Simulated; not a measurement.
# Image charges in a defect calculation: Ni_P in NbPO₅

Ni on a P site (Ni_P) in NbPO₅ (P4/n), in a supercell of 56 atoms. The energies are PBEsol results of an electronic-structure code. The same total energies are turned into formation energies twice: with the image charges screened by the host's static dielectric constant, and with no image correction.

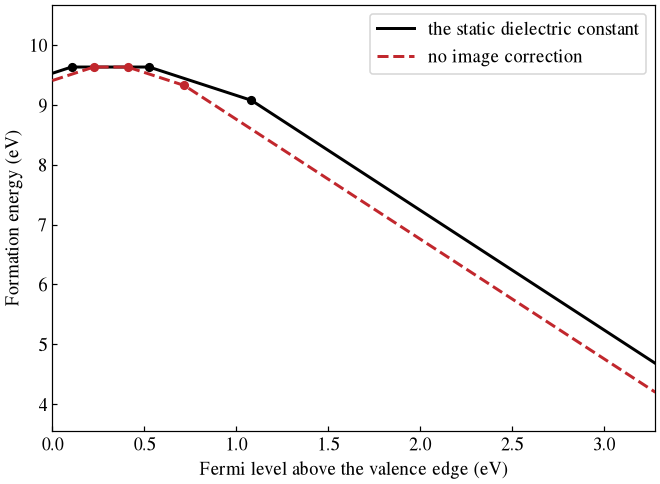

| charge state | static dielectric constant (eV) | no image correction (eV) | difference (eV) |
| --- | --- | --- | --- |
| +1 | 9.53 | 9.40 | −0.12 |
| 0 | 9.63 | 9.63 | 0.00 |
| −1 | 10.16 | 10.04 | −0.12 |
| −2 | 11.24 | 10.76 | −0.48 |

A very large dielectric constant was given, which removes the image correction; the state −2 shifts down by 0.48 eV, while the neutral one stays. ε(+1/0) moves from 0.10 to 0.23 eV above the valence edge. Energies are for the Fermi level at the valence edge, with pure elements as references.

Measured cost of this study's runs, whether or not they are used above:

| run | level | formula | atoms | charge | k-mesh | cutoff | hardware | runs | wall time |
| --- | --- | --- | --- | --- | --- | --- | --- | --- | --- |
| DFPT phonons | PBEsol | NbPO5 | 14 | 0 | 4×4×6 | 420 eV | 8 threads of Arm Neoverse V2, shared host | 1 | 2.6 min |
| SCF | PBEsol | NbPO5 | 14 to 56 | 0 | 1×1×1 to 5×5×7 | 420 eV | 8 threads of Arm Neoverse V2, shared host | 3 | 2.3 to 7.8 s each |
| relaxation of atoms | PBEsol | NbPO5; Nb8NiP7O40 | 56 | -1 to 0 | 1×1×1 | 420 eV | 8 threads of Arm Neoverse V2, shared host | 3 | 9.8 s to 2.4 min each |
| relaxation of atoms | PBEsol, spin-polarised | Nb8NiP7O40 | 56 | -2 to +1 | 1×1×1 | 420 eV | 8 threads of Arm Neoverse V2, shared host | 9 | 2.4 to 7.1 min each |
| relaxation of atoms | PBEsol | Nb8NiP7O40; NbPO5 | 28 to 56 | 0 to +1 | 1×1×1 to 1×1×2 | 420 eV | 8 threads of Arm Neoverse V2, overloaded host | 2 | 13 s to 2.6 min each |
| SCF and bands | PBEsol | NbPO5 | 14 | 0 | 5×5×7 | 420 eV | 8 threads of Arm Neoverse V2, shared host | 2 | 52 to 56 s each |
| SCF and fields at the nuclei, from a saved state | PBEsol, spin-polarised | Nb8NiP7O40 | 56 | -2 to +1 | 2×2×2 | 420 eV | 8 threads of Arm Neoverse V2, shared host | 9 | 79 s to 1.9 min each |
| SCF, from a saved state | PBEsol, spin-polarised | Nb8NiP7O40 | 56 | 0 | 2×2×2 | 420 eV | 8 threads of Arm Neoverse V2, shared host | 8 | 1.9 to 2.7 min each |
| SCF, from a saved state | PBEsol | Nb8NiP7O40 | 56 | -1 to +1 | 2×2×2 | 420 eV | 8 threads of Arm Neoverse V2, shared host | 2 | 38 to 46 s each |
| place-levels (post-processing) | PBEsol | Nb8NiP7O40 | 56 | 0 | – | – | 8 threads of Arm Neoverse V2, shared host | 1 | 1.2 s |
| place-levels (post-processing) (altered settings) | PBEsol | Nb8NiP7O40 | 56 | 0 | – | – | 8 threads of Arm Neoverse V2, shared host | 1 | 1.1 s |

Each time is that of one step. Some steps read the files of earlier runs, which need not all be listed here.
